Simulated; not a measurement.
# Single-point calculation of SnF4

System: SnF4 (I4/mmm, 5 atoms in the cell).
Method: DFT PBE, scalar-relativistic, plane waves, PAW, no spin polarisation.

The structure derives from an entry of the Crystallography Open Database. Figures and captions count atoms from 1; the log counts them from 0 in places.

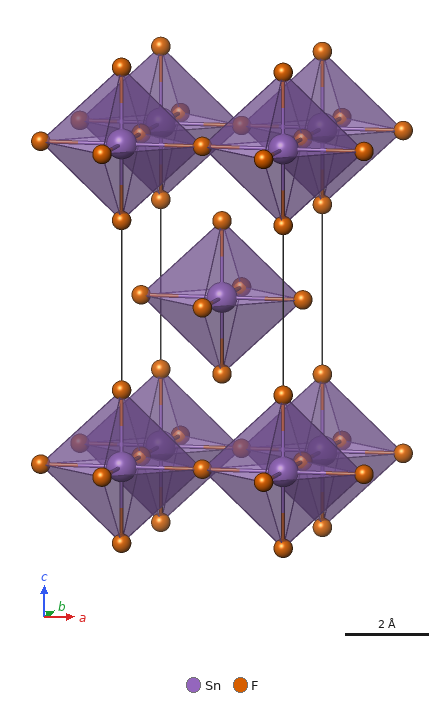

Fig. 1: The structure (polyhedral view of the cell 2 times as large as that of the calculation, set on its symmetry axes, seen slightly off an axis; polyhedra are completed across the faces of the cell).

### The input
```yaml
crystal:
  lattice:
    - [4.05, 0.0, 0.0]
    - [0.0, 4.05, 0.0]
    - [-2.025, -2.025, 3.965]
  atoms:
    - { symbol: Sn, position: [0.0, 0.0, 0.0] }
    - { symbol: F, position: [0.237, 0.237, 0.474] }
    - { symbol: F, position: [0.763, 0.763, 0.526] }
    - { symbol: F, position: [0.0, 0.5, 0.0] }
    - { symbol: F, position: [0.5, 0.0, 0.0] }
basis:
  ecutwfc: 420
  fft_grid_basis: typed
kpoints:
  mp_grid: { grid: [8, 8, 8] }
hamiltonian:
  xc: pbe
  pseudopotentials: { kind: paw }
scf:
  occupations: { method: gaussian, width: 0.05 }
  n_extra_bands: 6
output:
  forces: true
  stress: false
  eigenvalues: true
  bader: false
  write_density: false
  volumetric_format: npy
  band_densities:
    - { e_range: [-2.38, -1.77] }
    - { e_range: [1.77, 2.38] }
    - { e_range: [-9.47, -6.89] }
    - { e_range: [-6.89, -4.34] }
    - { e_range: [1.75, 6.24] }
    - { e_range: [-9.48, -1.75] }
    - { e_range: [-21.26, -18.89] }
  dos:
    e_range: [-30, 8]
    de: 0.02
    method: { smearing: { sigma: 0.03, scheme: gaussian } }
    projected: { site_lists: { F: [F], Sn: [Sn] } }
checkpoint:
  read: start.run
  write: ck
  compress: false
  write_wavefunctions: false
  write_every: 100000
```

Run on 2 threads of Arm Neoverse N1, 98 GiB of memory available, shared host.

Run as:
```bash
dft run input.yaml --threads 2 --pin off --max-ram 4096MiB --backend cpu --events-out ev --progress --plain --runs-dir out
```

### Output
```
scf.n_extra_bands = 6 over 21 filled bands (N_el = 42.0): the run solves 27 bands
Engine: dft, aarch64-unknown-linux-gnu
Pseudopotentials: kind: paw
Pseudopotential: Sn, paw, valence charge 14, recommended cutoff 420 eV (normal), Sn.paw
Pseudopotential: F, paw, valence charge 7, recommended cutoff 420 eV (normal), F.paw
Functional definition: PBE
  parameter kappa = 0.804
  parameter beta = 0.06672455060314922
  exchange = pbe_x(kappa = kappa, mu = beta*pi^2/3)
  correlation = pbe_c(beta = beta)
Crystal: 5 atoms, lattice volume = 65.036 Å³
Basis set: ecut = 420 eV, 1273 PW (Γ), exchange–correlation on 60×60×72 points (8 copies of the dense FFT grid, shifted against one another)
Bands: 27, of which v1, the nominal top of the filled ones, is band 21 counted from 1 (20 counted from 0)
Symmetry: 16 space group operations
Space group: I4/mmm (ITA 139), of the structure as read, at distance tolerance 4.0e-5 Å
k-points: 59 of 512
Non-local potential: Sn, projectors of the file, l = 0: 2, l = 1: 2, l = 2: 2, l = 3: 2
Non-local potential: F, projectors of the file, l = 0: 2, l = 1: 2, l = 2: 1
PAW form: soft (Blöchl's): semilocal exchange-correlation on the pseudo side does not see the compensation charge
PAW one-centre angular grid: Sn, 590 points (default); XC on 64 Gauss nodes
PAW one-centre angular grid: F, 110 points (default); XC on 64 Gauss nodes
Initial density: read from a saved state, or passed on in memory by an earlier SCF of this step, an earlier step, the calling program or the single point that the run made first
Stability of the state it starts from, as read at its close in the unpolarized treatment: not read negative (Ritz values of 1 − χ₀K, real part plus size of imaginary part, from 1.0 to 1.1, by its mixing steps under the symmetry group of the SCF that read it)
Initial wavefunctions: pseudopotential atomic-orbital guess
Functional: x = pbe(κ = 0.804, μ = 0.2195149727645171), c = pbe(β = 0.06672455060314922)
iter 1 solved again at ethr=7.81e-8 eV; its pass at ethr=3.10e-3 eV (dr2=3.28e-5 eV) is discarded
SCF iter   1: F=—  HF=-9258.211895 eV  |F-HF|=—  |Δ(HF+E_count)|=         —  Δρ=2.73e-6  dr2=2.42e-9  ethr=7.81e-8  ⟨swp⟩=3.1  Hψ=12260  notcnv=0
eigensolver tolerance schedule: the retry pair's looser diagonalisation over-reported the residual by 13546.73 of it (diagonalisation noise at 0.52 of the residual, at the tolerance the schedule requests for it); recorded, not acted on — ethr = c·dr2/N_el stays at c = 1.0e-1
preconditioner: auto → none  [insulator: Δε(μ)=3.561 eV  Ē_g=21.375 eV  σ=0.050 eV  W_gap=1.00  n_scr=14 (ndim 8)  ℏωp=29.8 eV  f_vac=0.112  D(μ)=0.00/eV (n_scr^D=0)  ε∞_Penn≈2.9]
SCF iter   2: F=-9258.211895 eV  HF=-9258.211895 eV  |F-HF|=6.91e-11  |Δ(HF+E_count)|=   1.64e-8  Δρ=1.36e-6  dr2=6.45e-10  ethr=5.76e-12  ⟨swp⟩=6.6  Hψ=6507  notcnv=0
SCF 1 converged in 2 iterations: F = -9258.211895 eV  dr2 = 6.45e-10
  greatest PAW one-centre occupation: 0.996 electrons in one spin orbital (limit 2), on the Sn atom at site 0 (counted from 0), in its partial waves of l = 2
SCF converged after 2 iterations
Free energy (F): -9258.211895 eV
Harris-Foulkes:  -9258.211895 eV  (|F-HF|=6.91e-11)
Internal energy: -9258.211895 eV  (E = F + TS)
E sigma→0 (E₀):  -9258.211895 eV
Fermi energy:    4.486082 eV
--- Per-component energies (eV) ---
  E_band       = -297.555607
  E_kinetic    = 1015.401461
  E_local      = -3443.590044  (includes V_loc(G=0)·N_el)
  E_nonlocal   = 265.642471
  E_hartree    = 1502.933472
  E_xc         = -696.595122
  E_vxc        = -499.543935  (∫ρ·V_xc dr)
  E_paw        = -4952.770607  (= ΣΔE_a)
  E_vpaw       = -641.339827  (= ΣTr[D̂ρ^β])
  E_aug_tail   = 0.008332  (compensation charges beyond the density's cutoff)
  E_ewald      = -2949.241856
  E_smearing   = -0.000000  (= −TS)
  E_closure    = 0.000000  (closes the sum)
  Σ components = -9258.211895   (vs F -9258.211895, Δ=0.00e0)
--- Forces (eV/Å), atoms counted from 1 ---
  atom   1  Sn    -0.00000000    -0.00000000     0.00000000
  atom   2  F      0.00000000     0.00000000     0.64932882
  atom   3  F      0.00000000     0.00000000    -0.64932882
  atom   4  F      0.00000000     0.00000000     0.00000000
  atom   5  F     -0.00000000     0.00000000     0.00000000
  max |Σ_I F_I| component: 4.93e-30 eV/Å
--- Band table (eV; the first three rows and the last of 59) ---
  k-point 0: bands = ["-19.6347", "-19.5261", "-18.8357", "-17.1978", "-16.3941", "-16.2609", "-16.2609", "-15.0406", "-14.4651", "-2.6197", "-2.6197", "-1.1313", "-0.3446", "0.5966", "0.5966", "0.6504", "1.4712", "1.5009", "1.5009", "2.4672", "2.4672", "6.2662", "14.5108", "15.5800", "15.5800", "16.8726", "17.9218"]
  k-point 1: bands = ["-19.6354", "-19.5302", "-18.8022", "-17.2361", "-16.3941", "-16.2603", "-16.2603", "-15.0407", "-14.4620", "-2.6377", "-2.6377", "-1.1080", "-0.2897", "0.5849", "0.5849", "0.6685", "1.3062", "1.5271", "1.5271", "2.4801", "2.4801", "6.4717", "14.1698", "15.6444", "15.6444", "16.9558", "18.0085"]
  k-point 2: bands = ["-19.6369", "-19.5420", "-18.7092", "-17.3403", "-16.3940", "-16.2588", "-16.2588", "-15.0410", "-14.4533", "-2.6806", "-2.6806", "-1.0323", "-0.1703", "0.5607", "0.5607", "0.7110", "0.9440", "1.5876", "1.5876", "2.5100", "2.5100", "6.9195", "13.6269", "15.8110", "15.8110", "16.4136", "18.2410"]
  k-point 58: bands = ["-18.8090", "-18.8090", "-18.7784", "-17.3535", "-16.7392", "-16.4311", "-16.2779", "-16.2779", "-15.0320", "-4.9536", "-0.6820", "0.0933", "0.0933", "0.1756", "0.5689", "1.2635", "1.5921", "1.5990", "1.5990", "2.6043", "2.6043", "10.6985", "11.9443", "11.9443", "14.0283", "17.2406", "18.2949"]
--- Band densities, each state counted as filled ---
  window                                       electrons  max residual (eV)  cut levels
  e_range: [-2.38, -1.77]                       3.906250             2.3e-6           0
  e_range: [1.77, 2.38]                         0.058594             2.0e-4           0
  e_range: [-9.47, -6.89]                       2.468750             2.3e-6           0
  e_range: [-6.89, -4.34]                       5.562500             2.3e-6           0
  e_range: [1.75, 6.24]                         2.000000             4.1e-4           0
  e_range: [-9.48, -1.75]                      24.000000             2.3e-6           0
  e_range: [-21.26, -18.89]                    10.000000             1.6e-6           0
```

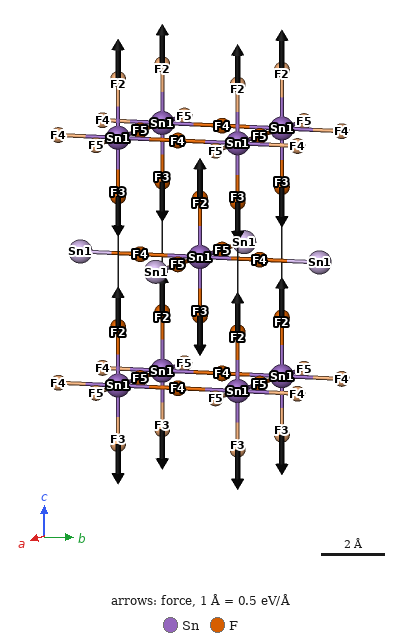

Fig. 2: Forces on the atoms as black arrows (ball-and-stick view of the cell 2 times as large as that of the calculation, set on its symmetry axes, seen slightly off an axis; neighbours outside the cell are drawn fainter; atoms are numbered from 1 in the order of the input). The largest act on F2, F3 (0.65 eV/Å). The geometry is not a stationary point of this energy.

### Results in brief

```tsv
quantity	value
outcome	converged
space group (tolerance 0.01 Å)	I4/mmm (139)
electrons treated	42
free energy	−9258.2119 eV
Fermi energy	4.486 eV
gap on the k-point mesh	3.56 eV
largest force (length of the vector)	0.649 eV/Å
wall time	5.2 s (CPU time 9.4 s)
peak memory	0.37 GiB
```
